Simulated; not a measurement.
**CsGeCl3 (R3m): V_Cs, q = +1**

One charge state (+1) of a vacancy in CsGeCl3 (R3m), run in a cell of 40 host atoms with 1 Cs taken out.

Main program and level: unnamed code; plane-wave PAW DFT, PBEsol; relaxation and single points of a defect supercell at fixed charge in a uniform background.

## 1. Set-up

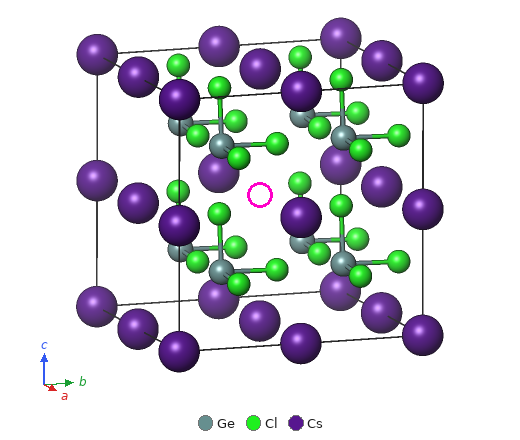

Start, viewed slightly off an axis; germanium teal, chlorine green, caesium purple. A ring marks the centre wherever it is empty. Some periodic images of atoms are drawn too.

The cell holds 39 atoms: 8 Ge, 24 Cl and 7 Cs. Its edges and angles: a = 10.572 Å, b = 10.572 Å, c = 10.572 Å, α = 89.7°, β = 89.7°, γ = 89.7°. It derives from CsGeCl3 (space group R3m). Nearest the centre at fractional (0.498, 0.498, 0.498): Cl9 at 3.73 Å, Cl8 at 3.73 Å, Cl22 at 3.73 Å, Cl12 at 3.73 Å, Cl23 at 3.73 Å, Cl14 at 3.73 Å, Cl32 at 3.73 Å, Cl19 at 3.73 Å. The cell carries charge +1.

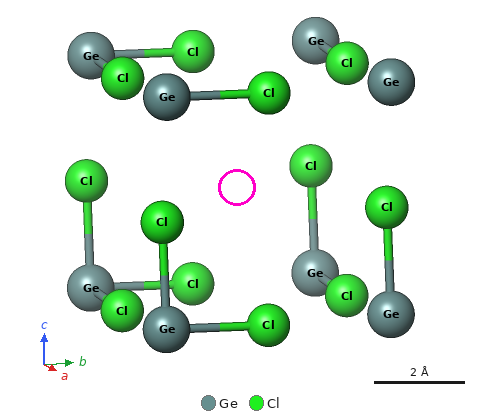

The atoms within 5 Å of the centre. A ring marks the centre wherever it is empty. Bonds to atoms that aren't drawn are left out.

Structure file:

```xyz
39
Lattice="7.4566 4.3051 6.1350 -7.4566 4.3051 6.1350 0.0000 -8.6102 6.1350" Properties=species:S:1:pos:R:3 pbc="T T T"
Ge    0.0000    0.0000    4.6722
Cl    0.0000   -2.0391    5.9905
Cl   -1.7659    1.0195    5.9905
Cl    1.7659    1.0195    5.9905
Cs    0.0000   -4.3051   12.2275
Ge    0.0000   -4.3051    7.7397
Cl    0.0000   -6.3442    9.0580
Cl   -1.7659   -3.2856    9.0580
Cl    1.7659   -3.2856    9.0580
Cs   -3.7283    2.1525   12.2275
Ge   -3.7283    2.1525    7.7397
Cl   -3.7283    0.1135    9.0580
Cl   -5.4942    3.1721    9.0580
Cl   -1.9624    3.1721    9.0580
Cs   -3.7283   -2.1525   15.2950
Ge   -3.7283   -2.1525   10.8071
Cl   -3.7283   -4.1916   12.1254
Cl   -5.4942   -1.1330   12.1254
Cl   -1.9624   -1.1330   12.1254
Cs    3.7283    2.1525   12.2275
Ge    3.7283    2.1525    7.7397
Cl    3.7283    0.1135    9.0580
Cl    1.9624    3.1721    9.0580
Cl    5.4942    3.1721    9.0580
Cs    3.7283   -2.1525   15.2950
Ge    3.7283   -2.1525   10.8071
Cl    3.7283   -4.1916   12.1254
Cl    1.9624   -1.1330   12.1254
Cl    5.4942   -1.1330   12.1254
Cs    0.0000    4.3051   15.2950
Ge    0.0000    4.3051   10.8071
Cl    0.0000    2.2660   12.1254
Cl   -1.7659    5.3246   12.1254
Cl    1.7659    5.3246   12.1254
Cs    0.0000    0.0000   18.3625
Ge    0.0000    0.0000   13.8746
Cl    0.0000   -2.0391   15.1929
Cl   -1.7659    1.0195   15.1929
Cl    1.7659    1.0195   15.1929
```

Known beforehand: the electronic dielectric constant, (5.05, 5.05, 4.92), and the static one, (20.45, 20.45, 16.14), computed on the host (DFPT, PBEsol).

The cell's shortest repeat is 10.6 Å.

## 2. Relaxation, PBEsol

Random displacements of about 0.05 Å break the site symmetry at the start, so that the relaxation can reach a distorted minimum if there is one. Forces are taken at one point at (¼, ¼, ¼). The cell holds 1 electron fewer than the neutral one, with a uniform background that keeps it neutral on the whole.

qp1.relax/input.yaml reads:

```yaml
crystal:
  lattice:
    - [3.72831768, 2.15254522, 3.06748203]
    - [-3.72831768, 2.15254522, 3.06748203]
    - [0.0, -4.30509043, 3.06748203]
  atoms:
    - { symbol: Cs, position: [0.99539205, 0.99539205, 0.99539205] }
    - { symbol: Ge, position: [0.50771041, 0.50771041, 0.50771041] }
    - { symbol: Cl, position: [0.4930849, 0.4930849, 0.96672776] }
    - { symbol: Cl, position: [0.4930849, 0.96672776, 0.4930849] }
    - { symbol: Cl, position: [0.96672776, 0.4930849, 0.4930849] }
  supercell: [2, 2, 2]
  defects: [{ vacancy: 0 }]
total_charge: 1
basis:
  ecutwfc: 420
  xc_grid: 2
hamiltonian:
  xc: pbesol
kpoints:
  mp_grid: { grid: [1, 1, 1], shift: [0.25, 0.25, 0.25] }
scf:
  occupations: { method: fixed }
  max_iter: 60
output:
  forces: true
  charged_corrections:
    epsilon: [5.05, 5.05, 4.92]
    static_epsilon: [20.45, 20.45, 16.14]
relax:
  f_tol: 0.02
  max_steps: 80
  random_displacement: { amplitude: 0.05, seed: 3122 }
checkpoint:
  write: "../qp1.relax.run"
  compress: false
  write_wavefunctions: true
  write_every: 100000
```

Started as:

```sh
dft run input.yaml --threads 4 --pin off --max-ram 6594MiB --backend cpu --events-out ev --progress --plain --runs-dir out
```

Numbers of over 12 decimals in the logs are rounded to 6 here.

Output:

```text
[... repeated set-up lines and file paths are left out, and long positions are rounded to six places ...]
Engine: dft, aarch64-unknown-linux-gnu
Pseudopotentials: kind: paw
Pseudopotential: Ge, paw, valence charge 14, recommended cutoff 420 eV (normal), Ge.paw
Pseudopotential: Cl, paw, valence charge 7, recommended cutoff 420 eV (normal), Cl.paw
Pseudopotential: Cs, paw, valence charge 9, recommended cutoff 420 eV (normal), Cs.paw
Functional definition: PBEsol
  exchange = pbesol_x
  correlation = pbesol_c
Crystal: 39 atoms, lattice volume = 1181.649 Å³
Basis set: ecut = 420 eV, 23073 PW (Γ), exchange–correlation on 144×144×144 points (8 copies of the dense FFT grid, shifted against one another)
Bands: 210, of which v1, the nominal top of the filled ones, is band 171 counted from 1 (170 counted from 0)
Symmetry: 1 space group operations
k-points: 1
Non-local potential: Ge, projectors of the file, l = 0: 2, l = 1: 2, l = 2: 3, l = 3: 1
Non-local potential: Cl, projectors of the file, l = 0: 2, l = 1: 2, l = 2: 2
Non-local potential: Cs, projectors of the file, l = 0: 3, l = 1: 2, l = 2: 2, l = 3: 2
PAW form: soft (Blöchl's): semilocal exchange-correlation on the pseudo side does not see the compensation charge
PAW frozen core: Ge, regenerated for the run's functional, and the local potential with it (the file was generated under x = pbe(κ = 0.804, μ = 0.219515), c = pbe(β = 0.066725))
PAW frozen core: Cl, regenerated for the run's functional, and the local potential with it (the file was generated under x = pbe(κ = 0.804, μ = 0.219515), c = pbe(β = 0.066725))
PAW frozen core: Cs, regenerated for the run's functional, and the local potential with it (the file was generated under x = pbe(κ = 0.804, μ = 0.219515), c = pbe(β = 0.066725))
PAW one-centre angular grid: Ge, 590 points (default); XC on 64 Gauss nodes
PAW one-centre angular grid: Cl, 110 points (default); XC on 64 Gauss nodes
PAW one-centre angular grid: Cs, 194 points (default); XC on 64 Gauss nodes
Initial density: superposition of atomic densities (neutral atoms scaled as one to the charged cell's electrons: chi_scale 0, normalization atom), corrected by the library's trained network
Initial wavefunctions: pseudopotential atomic-orbital guess
Functional: x = pbesol(κ = 0.804, μ = 0.123457), c = pbesol(β = 0.046)
SCF iter   1: F=—  HF=-98641.542759 eV  |F-HF|=—  |Δ(HF+E_count)|=         —  Δρ=6.15e-3  dr2=3.88e-1  ethr=1.77e-3  ⟨swp⟩=5.0  Hψ=645  notcnv=0  defer=36
preconditioner: auto → Resta (q_TF=auto, 2.219 Å⁻¹)  ε∞=3.5  [insulator: Δε(μ)=0.419 eV  Ē_g=10.819 eV  n_scr=214 (ndim 8)  ℏωp=17.0 eV  f_vac=0.072  ε∞_Penn≈3.5]
SCF iter   2: F=—  HF=-98641.405688 eV  |F-HF|=—  |Δ(HF+E_count)|=   1.37e-1  Δρ=2.67e-3  dr2=7.04e-2  ethr=1.13e-4  ⟨swp⟩=3.0  Hψ=401  notcnv=0  defer=37
SCF iter   3: F=—  HF=-98641.384937 eV  |F-HF|=—  |Δ(HF+E_count)|=   2.08e-2  Δρ=1.07e-3  dr2=4.04e-2  ethr=2.06e-5  ⟨swp⟩=3.0  Hψ=352  notcnv=0  defer=37
SCF iter   4: F=—  HF=-98641.379995 eV  |F-HF|=—  |Δ(HF+E_count)|=   4.94e-3  Δρ=3.87e-4  dr2=4.74e-3  ethr=1.18e-5  ⟨swp⟩=4.0  Hψ=341  notcnv=0  defer=37
SCF iter   5: F=—  HF=-98641.380465 eV  |F-HF|=—  |Δ(HF+E_count)|=   4.70e-4  Δρ=1.75e-4  dr2=1.12e-3  ethr=1.39e-6  ⟨swp⟩=2.0  Hψ=334  notcnv=0  defer=37
SCF iter   6: F=—  HF=-98641.380463 eV  |F-HF|=—  |Δ(HF+E_count)|=   2.17e-6  Δρ=9.54e-5  dr2=2.93e-4  ethr=3.28e-7  ⟨swp⟩=3.0  Hψ=315  notcnv=0  defer=37
SCF iter   7: F=—  HF=-98641.380421 eV  |F-HF|=—  |Δ(HF+E_count)|=   4.18e-5  Δρ=3.17e-5  dr2=3.26e-5  ethr=8.55e-8  ⟨swp⟩=2.0  Hψ=344  notcnv=0  defer=37
SCF iter   8: F=-98641.380409 eV  HF=-98641.380411 eV  |F-HF|=2.53e-6  |Δ(HF+E_count)|=   9.88e-6  Δρ=1.26e-5  dr2=4.32e-6  ethr=2.92e-9  ⟨swp⟩=4.0  Hψ=616  notcnv=0
SCF 1 converged in 8 iterations: F = -98641.380409 eV  dr2 = 4.32e-6
  greatest PAW one-centre occupation: 0.999 electrons in one spin orbital (limit 2), on the Ge atom at site 30 (counted from 0), in its partial waves of l = 2
relax step   1: F+E_penalty+E_count = -98641.38040883 eV  Δ(F+E_penalty+E_count) = +0.000e0 eV  max|allowed force component| = 7.632e-1 eV/Å  Δτ_max = 0.0000 Å  (8 SCF iters, dr2 threshold 1.00e-5 eV, accepted)
[... the SCF cycles and remarks between the steps are left out from here to the last step ...]
relax step   2: F+E_penalty+E_count = -98641.67595339 eV  Δ(F+E_penalty+E_count) = -2.955e-1 eV  max|allowed force component| = 3.379e-1 eV/Å  Δτ_max = 0.1114 Å  (7 SCF iters, dr2 threshold 3.64e-5 eV, accepted)
relax step   3: F+E_penalty+E_count = -98641.68747581 eV  Δ(F+E_penalty+E_count) = -1.152e-2 eV  max|allowed force component| = 3.539e-1 eV/Å  Δτ_max = 0.2000 Å  (8 SCF iters, dr2 threshold 7.14e-6 eV, accepted)
relax step   4: F+E_penalty+E_count = -98641.82835902 eV  Δ(F+E_penalty+E_count) = -1.409e-1 eV  max|allowed force component| = 4.477e-2 eV/Å  Δτ_max = 0.1140 Å  (6 SCF iters, dr2 threshold 2.46e-5 eV, accepted)
SCF iter   1: F=—  HF=-98641.841931 eV  |F-HF|=—  |Δ(HF+E_count)|=         —  Δρ=1.14e-3  dr2=2.80e-2  ethr=8.32e-5  ⟨swp⟩=5.0  Hψ=431  notcnv=0  defer=36
SCF iter   2: F=—  HF=-98641.834298 eV  |F-HF|=—  |Δ(HF+E_count)|=   7.63e-3  Δρ=4.87e-4  dr2=4.76e-3  ethr=8.20e-6  ⟨swp⟩=2.0  Hψ=324  notcnv=0  defer=36
SCF iter   3: F=—  HF=-98641.832867 eV  |F-HF|=—  |Δ(HF+E_count)|=   1.43e-3  Δρ=1.33e-4  dr2=6.58e-4  ethr=1.39e-6  ⟨swp⟩=3.0  Hψ=313  notcnv=0  defer=36
SCF iter   4: F=—  HF=-98641.832806 eV  |F-HF|=—  |Δ(HF+E_count)|=   6.08e-5  Δρ=7.18e-5  dr2=2.28e-4  ethr=1.92e-7  ⟨swp⟩=2.0  Hψ=322  notcnv=0  defer=36
SCF iter   5: F=—  HF=-98641.832812 eV  |F-HF|=—  |Δ(HF+E_count)|=   5.88e-6  Δρ=2.57e-5  dr2=1.64e-5  ethr=6.67e-8  ⟨swp⟩=2.0  Hψ=338  notcnv=0  defer=35
SCF iter   6: F=—  HF=-98641.833361 eV  |F-HF|=—  |Δ(HF+E_count)|=   5.49e-4  Δρ=8.83e-6  dr2=1.66e-6  ethr=4.81e-9  ⟨swp⟩=2.0  Hψ=346  notcnv=0  defer=35
SCF iter   7: F=—  HF=-98641.833362 eV  |F-HF|=—  |Δ(HF+E_count)|=   1.15e-6  Δρ=2.94e-6  dr2=1.53e-7  ethr=4.87e-10  ⟨swp⟩=2.0  Hψ=346  notcnv=0  defer=35
SCF iter   8: F=-98641.833362 eV  HF=-98641.833363 eV  |F-HF|=2.66e-8  |Δ(HF+E_count)|=   2.14e-7  Δρ=1.28e-6  dr2=6.97e-8  ethr=2.92e-11  ⟨swp⟩=4.0  Hψ=687  notcnv=0
SCF 5 converged in 8 iterations: F = -98641.833362 eV  dr2 = 6.97e-8
relax step   5: F+E_penalty+E_count = -98641.83336250 eV  Δ(F+E_penalty+E_count) = -5.003e-3 eV  max|allowed force component| = 9.808e-3 eV/Å  Δτ_max = 0.0429 Å  (8 SCF iters, accepted)
NSCF: frozen V_eff on 1 k-points
the band table was solved once a step of the walk had ended and its energy, with any forces and stress, was formed, with the checks that follow a solve (1013 applications of the Hamiltonian). They found nothing against the state; [...]
SCF converged after 8 iterations
Free energy (F): -98641.833362 eV
Harris-Foulkes:  -98641.833363 eV  (|F-HF|=2.66e-8)
Internal energy: -98641.833362 eV  (E = F + TS)
E sigma→0 (E₀):  -98641.833362 eV
Fermi energy:    2.998976 eV
--- Per-component energies (eV) ---
  E_band       = -2554.882854
  E_kinetic    = 5711.289582
  E_local      = -33023.155937  (includes V_loc(G=0)·N_el)
  E_nonlocal   = 4238.986205
  E_hartree    = 13662.692259
  E_xc         = -4336.230097
  E_vxc        = -4291.198532  (∫ρ·V_xc dr)
  E_paw        = -66078.249848  (= ΣΔE_a)
  E_vpaw       = -2516.194788  (= ΣTr[D̂ρ^β])
  E_aug_tail   = 0.004887  (compensation charges beyond the density's cutoff)
  E_ewald      = -18827.405396
  E_core_change = 10.234981  (= ΣΔE_core)
  E_smearing   = -0.000000  (= −TS)
  E_closure    = -0.000000  (closes the sum)
  E_deformation_potential = 10.322776  (in the stress; not in F)
  Σ components = -98641.833362   (vs F -98641.833362, Δ=0.00e0)
--- Forces (eV/Å), atoms counted from 1 ---
  atom   1  Ge     0.00042843     0.00133423     0.00646387
  atom   2  Cl    -0.00014344     0.00646329    -0.00640793
  atom   3  Cl     0.00628245    -0.00365993    -0.00739320
  atom   4  Cl    -0.00614121    -0.00379263    -0.00811287
  atom   5  Cs    -0.00056809     0.00116793    -0.00163846
  atom   6  Ge    -0.00063599     0.00516111     0.00279762
  atom   7  Cl    -0.00023466     0.00209288     0.00487790
  atom   8  Cl     0.00181017    -0.00240819    -0.00047878
  atom   9  Cl    -0.00188314    -0.00323670    -0.00005205
  atom  10  Cs     0.00116131    -0.00053626    -0.00191398
  atom  11  Ge     0.00590418    -0.00308800     0.00406356
  atom  12  Cl    -0.00131900     0.00329330    -0.00149675
  atom  13  Cl     0.00238020    -0.00188488     0.00536708
  atom  14  Cl    -0.00441738    -0.00069722    -0.00032510
  atom  15  Cs    -0.00092043    -0.00060527    -0.00165776
  atom  16  Ge    -0.00039855     0.00059542    -0.00980871
  atom  17  Cl     0.00218781    -0.00375054     0.00396445
  atom  18  Cl    -0.00264986     0.00478431     0.00352923
  atom  19  Cl    -0.00535157    -0.00269907    -0.00176305
  atom  20  Cs    -0.00180104     0.00025851    -0.00165215
  atom  21  Ge    -0.00584240    -0.00261432     0.00348379
  atom  22  Cl     0.00224857     0.00412981    -0.00207916
  atom  23  Cl     0.00479361    -0.00114360    -0.00059494
  atom  24  Cl    -0.00143051    -0.00182642     0.00622698
  atom  25  Cs     0.00038273    -0.00023842    -0.00109671
  atom  26  Ge    -0.00066259     0.00004783    -0.00824220
  atom  27  Cl    -0.00263955    -0.00352436     0.00400482
  atom  28  Cl     0.00579710    -0.00287167    -0.00183293
  atom  29  Cl     0.00202934     0.00487375     0.00324625
  atom  30  Cs     0.00096675     0.00084371    -0.00164695
  atom  31  Ge    -0.00077924     0.00048173    -0.00909462
  atom  32  Cl     0.00065103     0.00532151    -0.00041695
  atom  33  Cl    -0.00452707    -0.00027673     0.00332227
  atom  34  Cl     0.00420850    -0.00072516     0.00246698
  atom  35  Cs     0.00112070    -0.00005897    -0.00365569
  atom  36  Ge     0.00128957     0.00015154     0.00506832
  atom  37  Cl    -0.00065144    -0.00501069     0.00309612
  atom  38  Cl    -0.00388695     0.00172231     0.00399160
  atom  39  Cl     0.00329482     0.00191748     0.00536395
  max |Σ_I F_I| component: 5.32e-5 eV/Å
--- Charged-cell corrections in eV (Makov–Payne, q = +1.000 e, ε = [20.450, 20.450, 16.140]) ---
  F (periodic)     = -98641.833362  (uncorrected; the corrections below are reported, never added to it)
  E_corr1          = +0.102366  (monopole, q²α_M/2ε̄L, of the cell on which ε is isotropic)
  F Makov-Payne    = -98641.730996  (F + E_corr1; no measured alignment; for a localised charge, not one spread in a band: unchecked)
  no potential alignment in this run, which stands beside a crystal: run the host's input off dft write-host-input, and read the two finished runs by dft place-levels (neither reads a slab, a wire or a sheet, whose cell leaves a vacuum)
--- Band table (eV) ---
  k-point 0: bands = ["-20.9951", "-20.9950", "-20.9669", "-20.9648", [... 202 left out ...] "9.7248", "9.7256", "9.7420", "9.8456"]
--- Relaxed structure (5 steps of the walk, 5 accepted, 0 SCFs on fresh bases) ---
  F+E_penalty+E_count = -98641.83336250 eV   max|allowed force component| = 9.808e-3 eV/Å
  atoms:
    - { symbol: Ge, position: [0.262317, 0.261352, 0.260968] }
    - { symbol: Cl, position: [0.241552, 0.240559, 0.481754] }
    - { symbol: Cl, position: [0.241634, 0.482174, 0.240372] }
    - { symbol: Cl, position: [0.483155, 0.240751, 0.240425] }
    - { symbol: Cs, position: [0.500290, 0.499155, 0.997624] }
    - { symbol: Ge, position: [0.262767, 0.261618, 0.756407] }
    - { symbol: Cl, position: [0.242842, 0.241657, 0.979577] }
    - { symbol: Cl, position: [0.243361, 0.482811, 0.750214] }
    - { symbol: Cl, position: [0.483955, 0.242209, 0.750081] }
    - { symbol: Cs, position: [0.500216, 0.997976, 0.498827] }
    - { symbol: Ge, position: [0.262711, 0.756842, 0.261269] }
    - { symbol: Cl, position: [0.243480, 0.750824, 0.482498] }
    - { symbol: Cl, position: [0.242680, 0.979985, 0.241075] }
    - { symbol: Cl, position: [0.483930, 0.750598, 0.241727] }
    - { symbol: Cs, position: [0.497851, 0.996657, 0.996295] }
    - { symbol: Ge, position: [0.263126, 0.757150, 0.756900] }
    - { symbol: Cl, position: [0.243735, 0.744969, 0.980816] }
    - { symbol: Cl, position: [0.243867, 0.981100, 0.744927] }
    - { symbol: Cl, position: [0.484781, 0.751649, 0.751485] }
    - { symbol: Cs, position: [0.999050, 0.499138, 0.498931] }
    - { symbol: Ge, position: [0.757781, 0.261747, 0.261332] }
    - { symbol: Cl, position: [0.751766, 0.242535, 0.482584] }
    - { symbol: Cl, position: [0.751634, 0.482966, 0.241744] }
    - { symbol: Cl, position: [0.980905, 0.241654, 0.241089] }
    - { symbol: Cs, position: [0.997695, 0.496706, 0.996256] }
    - { symbol: Ge, position: [0.758206, 0.262044, 0.756859] }
    - { symbol: Cl, position: [0.746007, 0.242708, 0.980815] }
    - { symbol: Cl, position: [0.752639, 0.483709, 0.751451] }
    - { symbol: Cl, position: [0.982191, 0.242852, 0.744971] }
    - { symbol: Cs, position: [0.997585, 0.996693, 0.496388] }
    - { symbol: Ge, position: [0.758261, 0.757223, 0.261692] }
    - { symbol: Cl, position: [0.752467, 0.751560, 0.483287] }
    - { symbol: Cl, position: [0.746155, 0.981220, 0.242585] }
    - { symbol: Cl, position: [0.982254, 0.745235, 0.242639] }
    - { symbol: Cs, position: [0.996619, 0.995736, 0.995275] }
    - { symbol: Ge, position: [0.758164, 0.757132, 0.756698] }
    - { symbol: Cl, position: [0.747443, 0.746275, 0.981573] }
    - { symbol: Cl, position: [0.747224, 0.982004, 0.745590] }
    - { symbol: Cl, position: [0.983009, 0.745992, 0.745468] }
```

Wall time 43 s (4 threads of Arm Neoverse V2, shared host); peak memory 1.6 GiB; 2.8 min of CPU time.

(Continued in part 2 of 2.)

[Logs are printed without paths, hosts, clocks, repeated set-up lines and the standing remarks that a program may print on its own settings, such as how far it seeks lower states.]

[Hosts, paths, dates, database ids (printed as entryN), source tags and the programs' standing remarks are cut or masked in the printed files.]

[A defect's name tells the site on which it was built; relaxed atoms can leave that site.]

[For some hosts the program warned that the k-mesh of the response run may be too coarse for force constants and the static dielectric constant; such warnings are not shown here.]
